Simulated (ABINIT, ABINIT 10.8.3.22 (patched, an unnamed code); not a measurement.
**Be2C (Fm-3m): G0W0 on several meshes in ABINIT**

How does the mesh move the gap of Be2C (Fm-3m)?

Main program and level: ABINIT 10.8.3.22 (patched build); PBE and many-body steps on it, plane waves.

The database entry behind the starting cell differs from later determinations by our own check (0.1 to 0.3 % short, probably kX units), so it need not match the best structure at ambient conditions.

## 1. Starting point

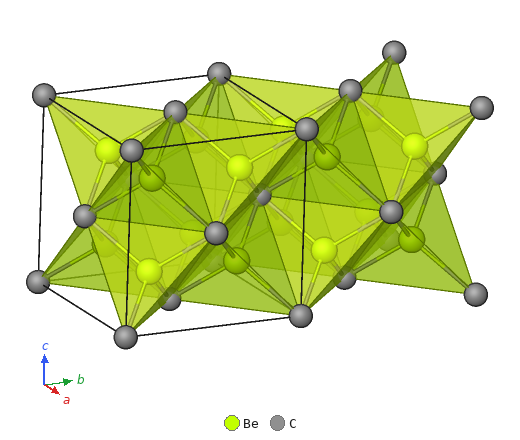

The cell as given, slightly off an axis (beryllium green, carbon grey). 1×2×1 cells are drawn. This picture shows the conventional cell, with its axes. Some periodic images of atoms are drawn too.

The cell and positions come from the Crystallography Open Database and are kept as given unless a step says otherwise.

## 2. Empty states on the mesh, 4×4×4 mesh, 72 bands

This step: ABINIT 10.8.3.22 (patched build); DFT, PBE, plane waves, norm-conserving pseudopotentials.

The sums over transitions need many empty states on a uniform mesh; this step solves for them.

File run.abi:

```
acell 3*1.0 Angstrom
rprim 
  -0.000000000000 2.165000000000 2.165000000000
  2.165000000000 0.000000000000 2.165000000000
  2.165000000000 2.165000000000 -0.000000000000
ntypat 2
znucl 4 6
natom 3
typat 1 1 2
xred 
  0.250000000000 0.250000000000 0.250000000000
  0.750000000000 0.750000000000 0.750000000000
  0.000000000000 0.000000000000 0.000000000000
pp_dirpath "pseudos"
pseudos "Be.upf, C.upf"
ecut 38
ngkpt 4 4 4
nshiftk 1
shiftk 0 0 0
kptopt 1
chksymbreak 0
iscf -2
irdden 1
istwfk *1
nband 72
nbdbuf 6
tolwfr 1e-09
nstep 60
prtvol 0
indata_prefix "in"
outdata_prefix "out"
tmpdata_prefix "tmp"
```

The run is started by

```
$ abinit run.abi > log
```

Numbers of over 12 decimals in the logs are rounded to 6 here.

Output:

```text
.Version 10.8.3.22 of ABINIT. v10.8.2 released Aug 2026.

 Symmetries : space group Fm -3 m (#225); Bravais cF (face-center cubic)
[... echo of the input left out ...]
== DATASET  1 ==================================================================
-   mpi_nproc: 1, omp_nthreads: -1 (-1 if OMP is not activated)

--- !DatasetInfo
iteration_state: {dtset: 1, }
dimensions: {natom: 3, nkpt: 8, mband: 72, nsppol: 1, nspinor: 1, nspden: 1, mpw: 1540, }
cutoff_energies: {ecut:  38.0, pawecutdg:  -1.0, }
[...]
3.17327    3.17327    3.17672    3.72309    3.93091    4.09955    4.09955    4.09955
   4.28677    4.28677    4.42579    4.42579    4.42579    4.67263    4.67263    4.67745
 prteigrs : prtvol=0 or 1, do not print more k-points.

== END DATASET(S) ==============================================================
================================================================================

 -outvars: echo values of variables after computation  --------
            nband          72
             nkpt           8
          spgroup         225
 [... the other variables as echoed above ...]

 Calculation completed.
```

Elapsed: 17 s, on 1 MPI rank of Arm Neoverse V1, shared host; peak memory 0.07 GiB.

Numbers from this step:

- gap: 1.174 eV
- k of the valence top: 0, 0, 0
- k of the conduction bottom: 0.5, 0.5, 0
- least direct gap: 4.172 eV
- k points computed: 8
- lowest point of the top converged band, above the valence top: 102.4375 eV

On this mesh the gap is 1.174 eV.

The density comes from a self-consistent run that is not shown.

## 3. Screening, 4×4×4 mesh, 30 bands, screening to 141.5 eV

The RPA dielectric matrix is built and inverted for each q.

This step: RPA screening on PBE, plane waves, norm-conserving pseudopotentials.

Changes to run.abi since step 2:

```diff
@@ -21,10 +21,11 @@
 chksymbreak 0
-iscf -2
-irdden 1
 istwfk *1
-nband 72
-nbdbuf 6
-tolwfr 1e-09
-nstep 60
-prtvol 0
+occopt 1
+irdwfk 1
+optdriver 3
+nband 30
+ecuteps 5.2
+inclvkb 2
+awtr 1
+symchi 1
 indata_prefix "in"
```

The run is started by

```
$ abinit run.abi > log
```

Output:

```text
.Version 10.8.3.22 of ABINIT. v10.8.2 released Aug 2026.

 Symmetries : space group Fm -3 m (#225); Bravais cF (face-center cubic)
[... echo of the input left out ...]
== DATASET  1 ==================================================================
-   mpi_nproc: 1, omp_nthreads: -1 (-1 if OMP is not activated)

--- !DatasetInfo
iteration_state: {dtset: 1, }
dimensions: {natom: 3, nkpt: 8, mband: 30, nsppol: 1, nspinor: 1, nspden: 1, mpw: 1540, }
cutoff_energies: {ecut:  38.0, pawecutdg:  -1.0, }
electrons: {nelect:   1.20000000E+01, charge:   0.00000000E+00, occopt:   1.00000000E+00, tsmear:   1.00000000E-02, }

 SCREENING: Calculation of the susceptibility and dielectric matrices

 Based on a program developped by R.W. Godby, V. Olevano, G. Onida, and L. Reining.
 Incorporated in ABINIT by V. Olevano, G.-M. Rignanese, and M. Torrent.
.Using double precision arithmetic ; gwpc =  8

[... cell and pseudopotentials left out ...]
--------------------------------------------------------------------------------

 ==== K-mesh for the wavefunctions ====
 Number of points in the irreducible wedge :     8
[... list of points left out ...]
 Together with 48 symmetry operations and time-reversal symmetry
 yields    64 points in the full Brillouin Zone.

 ==== Q-mesh for the screening function ====
 Number of points in the irreducible wedge :     8
[... list of points left out ...]
 Together with 48 symmetry operations and time-reversal symmetry
 yields    64 points in the full Brillouin Zone.

 setmesh: FFT mesh size selected  =    24x   24x   24
          total number of points  =        13824

 vcoul_init : cutoff-mode = AUXILIARY_FUNCTION
 q-points for optical limit:   1
     1)      0.000010    0.000020    0.000030

- screening: taking advantage of time-reversal symmetry
- Maximum band index for partially occupied states nbvw = 6
- Remaining bands to be divided among processors   nbcw = 24
- Number of bands treated by each node ~24

 Number of electrons calculated from density =   12.0000; Expected =   12.0000
 average of density, n =  0.087616
 r_s =    1.3967
 omega_plasma =   28.5526 [eV]

 calculating chi0 at frequencies [eV] :
  1    0.000000E+00    0.000000E+00
  2    0.000000E+00    2.855263E+01

--------------------------------------------------------------------------------
  q-point number  1        q = ( 0.000000, 0.000000, 0.000000) [r.l.u.]
--------------------------------------------------------------------------------
[... chi0 elements left out ...]
 For q-point:  0.000010 0.000020 0.000030
  dielectric constant =   8.2592
  dielectric constant without local fields =   9.0163

  Average fulfillment of the sum rule on Im[epsilon] for q-point    1 :     51.53  [%]
[... wings left out ...]
  q-point number  2        q = ( 0.250000, 0.000000, 0.000000) [r.l.u.]
--------------------------------------------------------------------------------
[... chi0 elements left out ...]
  Average fulfillment of the sum rule on Im[epsilon] for q-point    2 :     71.07  [%]

 [... 6 further q-points ...]
```

It took 6 s on 1 MPI rank; peak memory 0.12 GiB.

Numbers from this step:

```yaml
eps_infinity_with_local_fields_on_this_mesh_along_the_program_s_q_direction: 8.259
the_same_without_local_fields: 9.016
plasma_frequency: 28.55 eV
plane_waves_in_the_screening_matrix: 65
```

Local fields lower ε∞ by 8 %. On a Γ-centred mesh this coarse the value itself is usually too large, while a short band sum pulls it down.

## 4. 4×4×4

The self-energy is evaluated for the states that the input lists, and the levels follow from it, in one-shot runs by the linearised quasiparticle equation.

This step: G0W0 on PBE, plane waves, norm-conserving pseudopotentials.

Changes to run.abi since step 3:

```diff
@@ -24,8 +24,17 @@
 irdwfk 1
-optdriver 3
+optdriver 4
 nband 30
+gwcalctyp 0
+ecutsigx 38
+symsigma 1
+nkptgw 2
+kptgw 
+  0.0000000000 0.0000000000 0.0000000000
+  0.5000000000 0.5000000000 0.0000000000
+bdgw 
+  4 9
+  5 8
 ecuteps 5.2
-inclvkb 2
-awtr 1
-symchi 1
+irdscr 1
+ppmodel 1
 indata_prefix "in"
```

The run is started by

```
$ abinit run.abi > log
```

Output:

```text
.Version 10.8.3.22 of ABINIT. v10.8.2 released Aug 2026.

 Symmetries : space group Fm -3 m (#225); Bravais cF (face-center cubic)
[... echo of the input left out ...]
== DATASET  1 ==================================================================
-   mpi_nproc: 1, omp_nthreads: -1 (-1 if OMP is not activated)

--- !DatasetInfo
iteration_state: {dtset: 1, }
dimensions: {natom: 3, nkpt: 8, mband: 30, nsppol: 1, nspinor: 1, nspden: 1, mpw: 1540, }
cutoff_energies: {ecut:  38.0, pawecutdg:  -1.0, }
electrons: {nelect:   1.20000000E+01, charge:   0.00000000E+00, occopt:   1.00000000E+00, tsmear:   1.00000000E-02, }

 SIGMA: Calculation of the GW corrections

 Based on a program developped by R.W. Godby, V. Olevano, G. Onida, and L. Reining.
 Incorporated in ABINIT by V. Olevano, G.-M. Rignanese, and M. Torrent.
.Using double precision arithmetic ; gwpc =  8

[... cell and pseudopotentials left out ...]
--------------------------------------------------------------------------------

 ==== K-mesh for the wavefunctions ====
 Number of points in the irreducible wedge :     8
[... list of points left out ...]
 Together with 48 symmetry operations and time-reversal symmetry
 yields    64 points in the full Brillouin Zone.

 ==== Q-mesh for screening function ====
 Number of points in the irreducible wedge :     8
[... list of points left out ...]
 Together with 48 symmetry operations and time-reversal symmetry
 yields    64 points in the full Brillouin Zone.

 vcoul_init : cutoff-mode = AUXILIARY_FUNCTION
 q-points for optical limit:   1
     1)      0.000010    0.000020    0.000030
 setmesh: FFT mesh size selected  =    36x   36x   36
          total number of points  =        46656

 Number of electrons calculated from density =   12.0000; Expected =   12.0000
 average of density, n =  0.087616
 r_s =    1.3967
 omega_plasma =   28.5526 [eV]

 === KS Band Gaps ===
  >>>> For spin  1
   Minimum direct gap =   4.1717 [eV], located at k-point      :   0.0000  0.0000  0.0000
   Fundamental gap    =   1.1744 [eV], Top of valence bands at :   0.0000  0.0000  0.0000
                                       Bottom of conduction at :   0.5000  0.5000  0.0000
 SIGMA fundamental parameters:
 PLASMON POLE MODEL  1
 number of plane-waves for SigmaX                 1471
 number of plane-waves for SigmaC and W             65
 number of plane-waves for wavefunctions          1471
 number of bands                                    30
 number of independent spin polarizations            1
 number of spinorial components                      1
 number of k-points in IBZ                           8
 number of q-points in IBZ                           8
 number of symmetry operations                      48
 number of k-points in BZ                           64
 number of q-points in BZ                           64
 number of frequencies for dSigma/dE                 9
 frequency step for dSigma/dE [eV]                0.25
 number of omega for Sigma on real axis              0
 max omega for Sigma on real axis  [eV]           0.00
 zcut for avoiding poles [eV]                     0.10

 EPSILON^-1 parameters (SCR file):
 dimension of the eps^-1 matrix on file             65
 dimension of the eps^-1 matrix used                65
 number of plane-waves for wavefunctions          1471
 number of bands                                    30
 number of q-points in IBZ                           8
 number of frequencies                               2
 number of real frequencies                          1
 number of imag frequencies                          1

 matrix elements of self-energy operator (all in [eV])

 Perturbative Calculation

--- !SelfEnergy_ee
iteration_state: {dtset: 1, }
kpoint     : [   0.000,    0.000,    0.000, ]
spin       : 1
KS_gap     :    4.172
QP_gap     :    5.106
Delta_QP_KS:    0.934
data: !SigmaeeData |
     Band     E0 <VxcDFT>   SigX SigC(E0)      Z dSigC/dE  Sig(E)    E-E0       E
        4   8.015 -15.028 -17.183   2.243   0.806  -0.240 -14.958   0.071   8.085
        5   8.015 -15.028 -17.183   2.243   0.806  -0.240 -14.958   0.071   8.085
        6   8.015 -15.028 -17.183   2.243   0.806  -0.240 -14.958   0.071   8.085
        7  12.187 -11.931  -6.659  -4.057   0.827  -0.209 -10.926   1.005  13.192
        8  12.187 -11.931  -6.659  -4.057   0.827  -0.209 -10.926   1.005  13.192
        9  12.187 -11.931  -6.659  -4.057   0.827  -0.209 -10.926   1.005  13.192

--- !SelfEnergy_ee
iteration_state: {dtset: 1, }
kpoint     : [   0.500,    0.500,    0.000, ]
spin       : 1
KS_gap     :    5.895
QP_gap     :    6.826
Delta_QP_KS:    0.931
data: !SigmaeeData |
     Band     E0 <VxcDFT>   SigX SigC(E0)      Z dSigC/dE  Sig(E)    E-E0       E
        5   3.294 -13.356 -17.222   3.372   0.791  -0.264 -13.747  -0.391   2.903
        6   3.294 -13.356 -17.222   3.372   0.791  -0.264 -13.747  -0.391   2.903
        7   9.189 -11.110  -6.719  -3.739   0.828  -0.208 -10.570   0.540   9.729
        8  13.803 -12.523  -6.887  -4.485   0.821  -0.218 -11.578   0.945  14.747

== END DATASET(S) ==============================================================
================================================================================

 -outvars: echo values of variables after computation  --------
           etotal      0.0000000000E+00
            nband          30
             nkpt           8
          spgroup         225
 [... the other variables as echoed above ...]

 Calculation completed.
```

Elapsed: 3 s, on 1 MPI rank; peak memory 0.13 GiB.

Numbers from this step:

* G0W0 gap on the points computed: 1.644 eV
* starting gap on the mesh: 1.174 eV
* k of the valence top: 0, 0, 0
* k of the conduction bottom: 0.5, 0.5, 0
* Z at the valence top: 0.806
* Z at the conduction bottom: 0.828
* least direct G0W0 gap on the computed points: 5.107 eV

The gap on the mesh goes from 1.17 eV to 1.64 eV, a correction of +0.47 eV.

## 5. Empty states on the mesh, 6×6×6 mesh, 34 bands

This step: DFT, PBE, plane waves, norm-conserving pseudopotentials.

Changes to run.abi since step 4:

```diff
@@ -16,3 +16,3 @@
 ecut 38
-ngkpt 4 4 4
+ngkpt 6 6 6
 nshiftk 1
@@ -21,20 +21,10 @@
 chksymbreak 0
+iscf -2
+irdden 1
 istwfk *1
-occopt 1
-irdwfk 1
-optdriver 4
-nband 30
-gwcalctyp 0
-ecutsigx 38
-symsigma 1
-nkptgw 2
-kptgw 
-  0.0000000000 0.0000000000 0.0000000000
-  0.5000000000 0.5000000000 0.0000000000
-bdgw 
-  4 9
-  5 8
-ecuteps 5.2
-irdscr 1
-ppmodel 1
+nband 34
+nbdbuf 4
+tolwfr 1e-09
+nstep 60
+prtvol 0
 indata_prefix "in"
```

The run is started by

```
$ abinit run.abi > log
```

Output:

```text
.Version 10.8.3.22 of ABINIT. v10.8.2 released Aug 2026.

 Symmetries : space group Fm -3 m (#225); Bravais cF (face-center cubic)
[... echo of the input left out ...]
== DATASET  1 ==================================================================
-   mpi_nproc: 1, omp_nthreads: -1 (-1 if OMP is not activated)

--- !DatasetInfo
iteration_state: {dtset: 1, }
dimensions: {natom: 3, nkpt: 16, mband: 34, nsppol: 1, nspinor: 1, nspden: 1, mpw: 1544, }
cutoff_energies: {ecut:  38.0, pawecutdg:  -1.0, }
[...]
1.22410    1.36942    1.36942    1.36942    1.94536    1.94536    1.94536    2.05658
   2.05658    2.10709    2.10709    2.10709    2.28872    2.28872    2.28872    2.31159
   2.31159    2.31159
 prteigrs : prtvol=0 or 1, do not print more k-points.

== END DATASET(S) ==============================================================
================================================================================

 -outvars: echo values of variables after computation  --------
            nband          34
             nkpt          16
          spgroup         225
 [... the other variables as echoed above ...]

 Calculation completed.
```

Run time: 14 s. Hardware: 1 MPI rank; peak memory 0.07 GiB.

Numbers from this step:

| Property | Result |
| --- | --- |
| gap | 1.174 eV |
| k of the valence top | 0, 0, 0 |
| k of the conduction bottom | 0.5, 0.5, 0 |
| least direct gap | 4.172 eV |
| k points computed | 16 |
| lowest point of the top converged band, above the valence top | 47.99 eV |

On this mesh the gap is 1.174 eV.

(Part 1 of 2 ends here.)

[Paths, hosts, dates, memory and timing lines, banners, echoed tables and standing remarks are left out of the program output.]

[Logs are printed without paths, hosts, clocks, repeated set-up lines and the standing remarks that a program may print on its own settings, such as how far it seeks lower states.]

[Runs of the session that timed out or met a known fault of the program may be left out.]

[Hosts, paths, dates, database ids (printed as entryN), source tags and the programs' standing remarks are cut or masked in the printed files.]

[G0W0 gaps are taken among the corrected bands and points alone; a level outside them can change the order at an edge.]

[Where the unnamed code stands beside ABINIT at settings called matched, ABINIT's density can come from a denser mesh and the files from another edition; pairs whose starting gaps differed by over 0.03 eV were left out, so agreement reads better than it is.]
